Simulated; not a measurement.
# The interstitial O_i (void) in Si3N4 (P6_3/m) at charge −1

Aim: the structure, spin and electronic states of O_i (void) in Si3N4 (P6_3/m) with charge −1. The model is a cell of 126 host atoms with 1 O put in.

Program: an electronic-structure code. Level of theory: plane-wave PAW DFT, PBEsol; relaxation and single points of a defect supercell at fixed charge in a uniform background. Results are calculated unless marked as measured.

## 1. Starting point

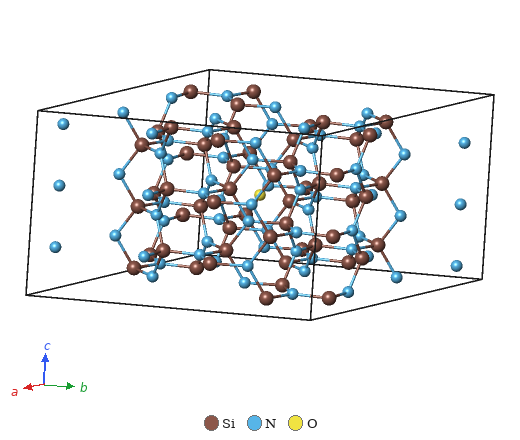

Start, viewed from a free direction; silicon brown, nitrogen blue, oxygen yellow. Bonds to atoms that aren't drawn are left out.

The cell holds 127 atoms: 54 Si, 72 N and 1 O. Its edges and angles: a = 13.206 Å, b = 13.206 Å, c = 8.731 Å, α = 90.0°, β = 90.0°, γ = 120.0°. It derives from Si3N4 (space group P6_3/m). Nearest the centre at fractional (0.000, 1.000, 0.667): O127 at 0.00 Å, N117 at 2.52 Å, N121 at 2.52 Å, N112 at 2.52 Å, N76 at 2.52 Å, N69 at 2.52 Å, N84 at 2.52 Å, Si102 at 2.79 Å. The cell carries charge −1.

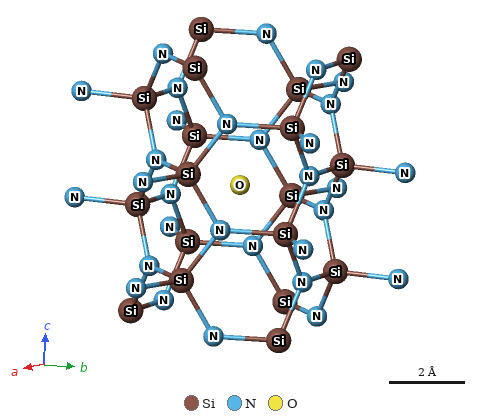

The atoms within 5 Å of the centre.

The host's dielectric constants go in as inputs: (4.29, 4.29, 4.37) for the electrons alone, (8.29, 8.29, 8.25) with the ions, from a response run on this crystal (DFPT, PBEsol) at that run's own cell.

The cell's shortest repeat is 8.7 Å.

The total moment is held at 1 μB.

## 2. Geometry, PBEsol

Random displacements of about 0.05 Å break the site symmetry at the start, so that the relaxation can reach a distorted minimum if there is one. Forces are taken at one point at (¼, ¼, ¼). The cell holds 1 electron more than the neutral one, with a uniform background that keeps it neutral on the whole. The electron count is odd, so at least one spin is unpaired; this run locks the moment at 1 μB.

Input file qm1_M1.relax/input.yaml:

```yaml
crystal:
  lattice:
    - [11.43668588, 6.60297367, 0.0]
    - [-11.43668588, 6.60297367, 0.0]
    - [0.0, 0.0, 8.73076733]
  atoms:
    - { symbol: Si, position: [0.01950046, 0.80655545, 0.25] }
    - { symbol: Si, position: [0.3528338, 0.47322211, 0.25] }
    - { symbol: Si, position: [0.68616713, 0.13988878, 0.25] }
    - { symbol: Si, position: [0.21294502, 0.01950046, 0.08333333] }
    - { symbol: Si, position: [0.54627835, 0.68616713, 0.08333333] }
    - { symbol: Si, position: [0.87961168, 0.3528338, 0.08333333] }
    - { symbol: Si, position: [0.13988878, 0.45372165, 0.08333333] }
    - { symbol: Si, position: [0.47322211, 0.12038832, 0.08333333] }
    - { symbol: Si, position: [0.80655545, 0.78705498, 0.08333333] }
    - { symbol: Si, position: [0.19344455, 0.21294502, 0.25] }
    - { symbol: Si, position: [0.52677789, 0.87961168, 0.25] }
    - { symbol: Si, position: [0.86011122, 0.54627835, 0.25] }
    - { symbol: Si, position: [0.12038832, 0.6471662, 0.25] }
    - { symbol: Si, position: [0.45372165, 0.31383287, 0.25] }
    - { symbol: Si, position: [0.78705498, 0.98049954, 0.25] }
    - { symbol: Si, position: [0.31383287, 0.86011122, 0.08333333] }
    - { symbol: Si, position: [0.6471662, 0.52677789, 0.08333333] }
    - { symbol: Si, position: [0.98049954, 0.19344455, 0.08333333] }
    - { symbol: "N", position: [0.0, 0.66666667, 0.25] }
    - { symbol: "N", position: [0.33333333, 0.33333333, 0.25] }
    - { symbol: "N", position: [0.66666667, 0.0, 0.25] }
    - { symbol: "N", position: [0.0, 0.33333333, 0.08333333] }
    - { symbol: "N", position: [0.33333333, 0.0, 0.08333333] }
    - { symbol: "N", position: [0.66666667, 0.66666667, 0.08333333] }
    - { symbol: "N", position: [0.21345843, 0.45653274, 0.25] }
    - { symbol: "N", position: [0.54679176, 0.12319941, 0.25] }
    - { symbol: "N", position: [0.8801251, 0.78986608, 0.25] }
    - { symbol: "N", position: [0.09025902, 0.8801251, 0.08333333] }
    - { symbol: "N", position: [0.42359235, 0.54679176, 0.08333333] }
    - { symbol: "N", position: [0.75692569, 0.21345843, 0.08333333] }
    - { symbol: "N", position: [0.12319941, 0.57640765, 0.08333333] }
    - { symbol: "N", position: [0.45653274, 0.24307431, 0.08333333] }
    - { symbol: "N", position: [0.78986608, 0.90974098, 0.08333333] }
    - { symbol: "N", position: [0.21013392, 0.09025902, 0.25] }
    - { symbol: "N", position: [0.54346726, 0.75692569, 0.25] }
    - { symbol: "N", position: [0.87680059, 0.42359235, 0.25] }
    - { symbol: "N", position: [0.1198749, 0.21013392, 0.08333333] }
    - { symbol: "N", position: [0.45320824, 0.87680059, 0.08333333] }
    - { symbol: "N", position: [0.78654157, 0.54346726, 0.08333333] }
    - { symbol: "N", position: [0.24307431, 0.78654157, 0.25] }
    - { symbol: "N", position: [0.57640765, 0.45320824, 0.25] }
    - { symbol: "N", position: [0.90974098, 0.1198749, 0.25] }
    - { symbol: Si, position: [0.01950046, 0.80655545, 0.58333333] }
    - { symbol: Si, position: [0.3528338, 0.47322211, 0.58333333] }
    - { symbol: Si, position: [0.68616713, 0.13988878, 0.58333333] }
    - { symbol: Si, position: [0.21294502, 0.01950046, 0.41666667] }
    - { symbol: Si, position: [0.54627835, 0.68616713, 0.41666667] }
    - { symbol: Si, position: [0.87961168, 0.3528338, 0.41666667] }
    - { symbol: Si, position: [0.13988878, 0.45372165, 0.41666667] }
    - { symbol: Si, position: [0.47322211, 0.12038832, 0.41666667] }
    - { symbol: Si, position: [0.80655545, 0.78705498, 0.41666667] }
    - { symbol: Si, position: [0.19344455, 0.21294502, 0.58333333] }
    - { symbol: Si, position: [0.52677789, 0.87961168, 0.58333333] }
    - { symbol: Si, position: [0.86011122, 0.54627835, 0.58333333] }
    - { symbol: Si, position: [0.12038832, 0.6471662, 0.58333333] }
    - { symbol: Si, position: [0.45372165, 0.31383287, 0.58333333] }
    - { symbol: Si, position: [0.78705498, 0.98049954, 0.58333333] }
    - { symbol: Si, position: [0.31383287, 0.86011122, 0.41666667] }
    - { symbol: Si, position: [0.6471662, 0.52677789, 0.41666667] }
    - { symbol: Si, position: [0.98049954, 0.19344455, 0.41666667] }
    - { symbol: "N", position: [0.0, 0.66666667, 0.58333333] }
    - { symbol: "N", position: [0.33333333, 0.33333333, 0.58333333] }
    - { symbol: "N", position: [0.66666667, 0.0, 0.58333333] }
    - { symbol: "N", position: [0.0, 0.33333333, 0.41666667] }
    - { symbol: "N", position: [0.33333333, 0.0, 0.41666667] }
    - { symbol: "N", position: [0.66666667, 0.66666667, 0.41666667] }
    - { symbol: "N", position: [0.21345843, 0.45653274, 0.58333333] }
    - { symbol: "N", position: [0.54679176, 0.12319941, 0.58333333] }
    - { symbol: "N", position: [0.8801251, 0.78986608, 0.58333333] }
    - { symbol: "N", position: [0.09025902, 0.8801251, 0.41666667] }
    - { symbol: "N", position: [0.42359235, 0.54679176, 0.41666667] }
    - { symbol: "N", position: [0.75692569, 0.21345843, 0.41666667] }
    - { symbol: "N", position: [0.12319941, 0.57640765, 0.41666667] }
    - { symbol: "N", position: [0.45653274, 0.24307431, 0.41666667] }
    - { symbol: "N", position: [0.78986608, 0.90974098, 0.41666667] }
    - { symbol: "N", position: [0.21013392, 0.09025902, 0.58333333] }
    - { symbol: "N", position: [0.54346726, 0.75692569, 0.58333333] }
    - { symbol: "N", position: [0.87680059, 0.42359235, 0.58333333] }
    - { symbol: "N", position: [0.1198749, 0.21013392, 0.41666667] }
    - { symbol: "N", position: [0.45320824, 0.87680059, 0.41666667] }
    - { symbol: "N", position: [0.78654157, 0.54346726, 0.41666667] }
    - { symbol: "N", position: [0.24307431, 0.78654157, 0.58333333] }
    - { symbol: "N", position: [0.57640765, 0.45320824, 0.58333333] }
    - { symbol: "N", position: [0.90974098, 0.1198749, 0.58333333] }
    - { symbol: Si, position: [0.01950046, 0.80655545, 0.91666667] }
    - { symbol: Si, position: [0.3528338, 0.47322211, 0.91666667] }
    - { symbol: Si, position: [0.68616713, 0.13988878, 0.91666667] }
    - { symbol: Si, position: [0.21294502, 0.01950046, 0.75] }
    - { symbol: Si, position: [0.54627835, 0.68616713, 0.75] }
    - { symbol: Si, position: [0.87961168, 0.3528338, 0.75] }
    - { symbol: Si, position: [0.13988878, 0.45372165, 0.75] }
    - { symbol: Si, position: [0.47322211, 0.12038832, 0.75] }
    - { symbol: Si, position: [0.80655545, 0.78705498, 0.75] }
    - { symbol: Si, position: [0.19344455, 0.21294502, 0.91666667] }
    - { symbol: Si, position: [0.52677789, 0.87961168, 0.91666667] }
    - { symbol: Si, position: [0.86011122, 0.54627835, 0.91666667] }
    - { symbol: Si, position: [0.12038832, 0.6471662, 0.91666667] }
    - { symbol: Si, position: [0.45372165, 0.31383287, 0.91666667] }
    - { symbol: Si, position: [0.78705498, 0.98049954, 0.91666667] }
    - { symbol: Si, position: [0.31383287, 0.86011122, 0.75] }
    - { symbol: Si, position: [0.6471662, 0.52677789, 0.75] }
    - { symbol: Si, position: [0.98049954, 0.19344455, 0.75] }
    - { symbol: "N", position: [0.0, 0.66666667, 0.91666667] }
    - { symbol: "N", position: [0.33333333, 0.33333333, 0.91666667] }
    - { symbol: "N", position: [0.66666667, 0.0, 0.91666667] }
    - { symbol: "N", position: [0.0, 0.33333333, 0.75] }
    - { symbol: "N", position: [0.33333333, 0.0, 0.75] }
    - { symbol: "N", position: [0.66666667, 0.66666667, 0.75] }
    - { symbol: "N", position: [0.21345843, 0.45653274, 0.91666667] }
    - { symbol: "N", position: [0.54679176, 0.12319941, 0.91666667] }
    - { symbol: "N", position: [0.8801251, 0.78986608, 0.91666667] }
    - { symbol: "N", position: [0.09025902, 0.8801251, 0.75] }
    - { symbol: "N", position: [0.42359235, 0.54679176, 0.75] }
    - { symbol: "N", position: [0.75692569, 0.21345843, 0.75] }
    - { symbol: "N", position: [0.12319941, 0.57640765, 0.75] }
    - { symbol: "N", position: [0.45653274, 0.24307431, 0.75] }
    - { symbol: "N", position: [0.78986608, 0.90974098, 0.75] }
    - { symbol: "N", position: [0.21013392, 0.09025902, 0.91666667] }
    - { symbol: "N", position: [0.54346726, 0.75692569, 0.91666667] }
    - { symbol: "N", position: [0.87680059, 0.42359235, 0.91666667] }
    - { symbol: "N", position: [0.1198749, 0.21013392, 0.75] }
    - { symbol: "N", position: [0.45320824, 0.87680059, 0.75] }
    - { symbol: "N", position: [0.78654157, 0.54346726, 0.75] }
    - { symbol: "N", position: [0.24307431, 0.78654157, 0.91666667] }
    - { symbol: "N", position: [0.57640765, 0.45320824, 0.91666667] }
    - { symbol: "N", position: [0.90974098, 0.1198749, 0.91666667] }
    - { symbol: O, position: [0.0, 1.0, 0.666667] }
  host:
    repeats: [1, 1, 3]
    atoms:
      - { symbol: Si, position: [0.01950046, 0.80655545, 0.75] }
      - { symbol: Si, position: [0.3528338, 0.47322211, 0.75] }
      # ... 40 more atoms of the perfect host
total_charge: -1
basis:
  ecutwfc: 420
  xc_grid: 2
hamiltonian:
  xc: pbesol
  pseudopotentials: { kind: paw, paw: { folder: soft_1 }, xc_functional: pbe }
kpoints:
  mp_grid: { grid: [1, 1, 1], shift: [0.25, 0.25, 0.25] }
magnetization:
  spin_polarized: true
  initial_magnetization: 1
  spin_locking: { lock_magnetization: hard }
scf:
  occupations: { method: fixed }
  max_iter: 100
output:
  forces: true
  charged_corrections:
    epsilon: [4.29, 4.29, 4.37]
    static_epsilon: [8.29, 8.29, 8.25]
    defect_position: [0.0, 1.0, 0.666667]
relax:
  f_tol: 0.02
  max_steps: 80
  random_displacement: { amplitude: 0.05, seed: 2159 }
checkpoint:
  write: "../qm1_M1.relax.run"
  compress: false
  write_wavefunctions: true
  write_every: 100000
```

Started as:

```bash
dft run input.yaml --threads 4 --pin off --max-ram 15073MiB --backend cpu --events-out ev --progress --plain --runs-dir out
```

Numbers of over 12 decimals in the logs are rounded to 6 here.

The log of the run:

```text
[... repeated set-up lines and file paths are left out, and long positions are rounded to six places ...]
Engine: dft, aarch64-unknown-linux-gnu
Pseudopotentials: kind: paw
Pseudopotential: Si, paw, valence charge 4, recommended cutoff 420 eV (normal), soft_1/Si.paw
Pseudopotential: N, paw, valence charge 5, recommended cutoff 420 eV (normal), soft_1/N.paw
Pseudopotential: O, paw, valence charge 6, recommended cutoff 420 eV (normal), soft_1/O.paw
Functional definition: PBEsol
  exchange = pbesol_x
  correlation = pbesol_c
Crystal: 127 atoms, lattice volume = 1318.628 Å³
Basis set: ecut = 420 eV, 25805 PW (Γ), exchange–correlation on 180×180×120 points (8 copies of the dense FFT grid, shifted against one another)
Bands: 419, of which v1, the nominal top of the filled ones, is band 292 counted from 1 (291 counted from 0)
Symmetry: 1 space group operations
k-points: 1
Non-local potential: Si, projectors of the file, l = 0: 2, l = 1: 2, l = 2: 1
Non-local potential: N, projectors of the file, l = 0: 2, l = 1: 2, l = 2: 1
Non-local potential: O, projectors of the file, l = 0: 2, l = 1: 2, l = 2: 1
PAW form: soft (Blöchl's): semilocal exchange-correlation on the pseudo side does not see the compensation charge
PAW frozen core: Si, regenerated for the run's functional, and the local potential with it (the file was generated under x = pbe(κ = 0.804, μ = 0.219515), c = pbe(β = 0.066725))
PAW frozen core: N, regenerated for the run's functional, and the local potential with it (the file was generated under x = pbe(κ = 0.804, μ = 0.219515), c = pbe(β = 0.066725))
PAW frozen core: O, regenerated for the run's functional, and the local potential with it (the file was generated under x = pbe(κ = 0.804, μ = 0.219515), c = pbe(β = 0.066725))
PAW one-centre angular grid: Si, 110 points (default); XC on 64 Gauss nodes
PAW one-centre angular grid: N, 110 points (default); XC on 64 Gauss nodes
PAW one-centre angular grid: O, 110 points (default); XC on 64 Gauss nodes
Starting moments: Σ|m| = 1 μB on 127 of 127 sites
Initial wavefunctions: pseudopotential atomic-orbital guess
Functional: x = pbesol(κ = 0.804, μ = 0.123457), c = pbesol(β = 0.046)
SCF iter   1: F=—  HF=-61599.280520 eV  |F-HF|=—  |Δ(HF+E_count)|=         —  Δρ=7.52e-2 (↑7.31e-2 ↓7.52e-2)  dr2=3.01e2  dr2_m=7.77e-1  M=1.000 μB ∫|m|=1.023 μB  β_m=0.30  ethr=3.10e-3  ⟨swp⟩=7.0  Hψ=3341  notcnv=0  defer=243
preconditioner: auto → Resta (q_TF=auto, 2.381 Å⁻¹)  ε∞=3.6  [insulator: Δε(μ)=0.069 eV  Ē_g=15.289 eV  n_scr=282 (ndim 8)  ℏωp=24.7 eV  f_vac=0.009  ε∞_Penn≈3.6]
spin=Collinear: Resta preconditioning applied to the charge; magnetization (m = ρ↑ − ρ↓) channel mixes plain (no charge-response kernel on spin).
SCF iter   2: F=—  HF=-61527.104419 eV  |F-HF|=—  |Δ(HF+E_count)|=    7.22e1  Δρ=3.88e-2 (↑3.80e-2 ↓3.88e-2)  dr2=7.59e1  dr2_m=5.30e-1  M=1.000 μB ∫|m|=1.032 μB  β_m=0.44  ethr=3.10e-3  ⟨swp⟩=3.0  Hψ=1454  notcnv=0  defer=246
SCF iter   3: F=—  HF=-61506.005423 eV  |F-HF|=—  |Δ(HF+E_count)|=    2.11e1  Δρ=1.49e-2 (↑1.40e-2 ↓1.49e-2)  dr2=5.61e0  dr2_m=8.45e-2  M=1.000 μB ∫|m|=1.074 μB  β_m=0.62  ethr=3.10e-3  ⟨swp⟩=3.0  Hψ=1429  notcnv=0  defer=249
SCF iter   4: F=—  HF=-61505.539224 eV  |F-HF|=—  |Δ(HF+E_count)|=   4.66e-1  Δρ=7.60e-3 (↑7.60e-3 ↓6.50e-3)  dr2=2.28e0  dr2_m=1.23e-2  M=1.000 μB ∫|m|=1.086 μB  β_m=0.54  ethr=9.62e-4  ⟨swp⟩=4.5  Hψ=1348  notcnv=0  defer=249
SCF iter   5: F=—  HF=-61505.125916 eV  |F-HF|=—  |Δ(HF+E_count)|=   4.13e-1  Δρ=1.27e-3 (↑1.27e-3 ↓1.01e-3)  dr2=7.79e-2  dr2_m=1.53e-3  M=1.000 μB ∫|m|=1.109 μB  β_m=0.77  ethr=3.92e-4  ⟨swp⟩=4.0  Hψ=1314  notcnv=0  defer=251
SCF iter   6: F=—  HF=-61505.150474 eV  |F-HF|=—  |Δ(HF+E_count)|=   2.46e-2  Δρ=4.79e-4 (↑4.12e-4 ↓4.79e-4)  dr2=1.12e-2  dr2_m=1.34e-4  M=1.000 μB ∫|m|=1.121 μB  β_m=0.88  ethr=1.34e-5  ⟨swp⟩=3.5  Hψ=1304  notcnv=0  defer=251
[...]
Magnetization: 1.0000 μB (292.0000 up, 291.0000 down)
Absolute magnetization: 1.1084 μB (∫|ρ↑−ρ↓|, with the PAW one-centre terms)
Spin contamination: 0.0035 ħ² per cell (⟨S²⟩ above its minimum at these occupations)
Per-site moments (μB) at R_I (Å): [(-6.66765609106743e-5, 0.714606), (-4.658876166270117e-6, 0.713400), (2.233900733166553e-5, 0.715451), [... 124 left out ...]
Free energy (F): -61511.583746 eV
Harris-Foulkes:  -61511.583746 eV  (|F-HF|=1.02e-9)
Internal energy: -61511.583746 eV  (E = F + TS)
E sigma→0 (E₀):  -61511.583746 eV
Fermi energy:    8.498772 (↑ 8.444216, ↓ 8.498772) eV
--- Per-component energies (eV) ---
  E_band       = 530.904753
  E_kinetic    = 12133.572376
  E_local      = -18329.120534  (includes V_loc(G=0)·N_el)
  E_nonlocal   = 3726.754343
  E_hartree    = 6437.985985
  E_xc         = -7454.455631
  E_vxc        = -8235.184867  (∫ρ·V_xc dr)
  E_paw        = -35951.923360  (= ΣΔE_a)
  E_vpaw       = -1641.153931  (= ΣTr[D̂ρ^β])
  E_aug_tail   = 0.065282  (compensation charges beyond the density's cutoff)
  E_ewald      = -22078.224888
  E_core_change = 3.762680  (= ΣΔE_core)
  E_smearing   = -0.000000  (= −TS)
  E_closure    = -0.000000  (closes the sum)
  E_deformation_potential = -16.352896  (in the stress; not in F)
  Σ components = -61511.583746   (vs F -61511.583746, Δ=0.00e0)
--- Forces (eV/Å), atoms counted from 1 ---
  atom   1  Si     0.00084131    -0.00040913    -0.00109838
  atom   2  Si     0.00030573    -0.00046431     0.00025322
  [... 66 atoms left out ...]
  atom  69  N     -0.00157998     0.00173865     0.00022129
  [... 6 atoms left out ...]
  atom  76  N     -0.00363238    -0.00209250     0.00021632
  [... 7 atoms left out ...]
  atom  84  N     -0.00066490    -0.00140756     0.00045222
  [... 3 atoms left out ...]
  atom  88  Si    -0.00254471     0.00116932    -0.00315381
  [... 4 atoms left out ...]
  atom  93  Si     0.00090537    -0.00090620     0.00006509
  [... 8 atoms left out ...]
  atom 102  Si    -0.00006172    -0.00262307    -0.00176648
  [... 9 atoms left out ...]
  atom 112  N     -0.00066287    -0.00003636    -0.00063093
  [... 4 atoms left out ...]
  atom 117  N      0.00106520     0.00191862    -0.00012492
  [... 3 atoms left out ...]
  atom 121  N      0.00413561    -0.00217865    -0.00195891
  [... 5 atoms left out ...]
  atom 127  O      0.00299189     0.00263523    -0.00034097
  max |Σ_I F_I| component: 2.97e-5 eV/Å
--- Charged-cell corrections in eV (Makov–Payne, q = -1.000 e, ε = [8.290, 8.290, 8.250]) ---
  F (periodic)     = -61511.583746  (uncorrected; the corrections below are reported, never added to it)
  E_corr1          = +0.218289  (monopole, q²α_M/2ε̄L, of the cell on which ε is isotropic)
  F Makov-Payne    = -61511.365456  (F + E_corr1; no measured alignment; for a localised charge, not one spread in a band: unchecked)
  no potential alignment in this run, which stands beside a crystal: run the host's input off dft write-host-input, and read the two finished runs by dft place-levels (neither reads a slab, a wire or a sheet, whose cell leaves a vacuum)
--- Band table (eV) ---
  k-point 0 ↑: bands = ["-9.9283", "-9.7209", "-9.6541", "-9.4131", [... 411 left out ...] "17.2245", "17.2390", "17.2615", "17.2855"]
  k-point 0 ↓: bands = ["-9.8253", "-9.6574", "-9.6290", "-9.2291", [... 411 left out ...] "17.2291", "17.2414", "17.2658", "17.2893"]
--- Relaxed structure (13 steps of the walk, 13 accepted, 0 SCFs on fresh bases) ---
  F+E_penalty+E_count = -61511.58374593 eV   max|allowed force component| = 5.580e-3 eV/Å
  atoms:
    - { symbol: Si, position: [0.019784, 0.806691, 0.250730] }
    - { symbol: Si, position: [0.352790, 0.472798, 0.250576] }
    [... 66 atoms left out ...]
    - { symbol: N, position: [0.878260, 0.786203, 0.583744] }
    [... 6 atoms left out ...]
    - { symbol: N, position: [0.234513, 0.096325, 0.583749] }
    [... 7 atoms left out ...]
    - { symbol: N, position: [0.909290, 0.124101, 0.583741] }
    [... 3 atoms left out ...]
    - { symbol: Si, position: [0.215019, 0.018429, 0.751548] }
    [... 4 atoms left out ...]
    - { symbol: Si, position: [0.806139, 0.786470, 0.749913] }
    [... 8 atoms left out ...]
    - { symbol: Si, position: [0.981357, 0.195850, 0.752365] }
    [... 9 atoms left out ...]
    - { symbol: N, position: [0.092775, 0.878682, 0.751078] }
    [... 4 atoms left out ...]
    - { symbol: N, position: [0.789953, 0.909577, 0.750314] }
    [... 3 atoms left out ...]
    - { symbol: N, position: [0.123908, 0.224329, 0.756961] }
    [... 5 atoms left out ...]
    - { symbol: O, position: [0.051961, 1.046848, 0.583710] }
[key lines of the parts left out:]
SCF converged after 6 iterations
```

Elapsed: 15 min, on 4 threads of Arm Neoverse V1, shared host; peak memory 5.6 GiB; 60 min of CPU time.

[end of part 1 of 2]

[Logs are printed without paths, hosts, clocks, repeated set-up lines and the standing remarks that a program may print on its own settings, such as how far it seeks lower states.]

[Hosts, paths, dates, database ids (printed as entryN), source tags and the programs' standing remarks are cut or masked in the printed files.]

[A defect's name tells the site on which it was built; relaxed atoms can leave that site.]

[For some hosts the program warned that the k-mesh of the response run may be too coarse for force constants and the static dielectric constant; such warnings are not shown here.]
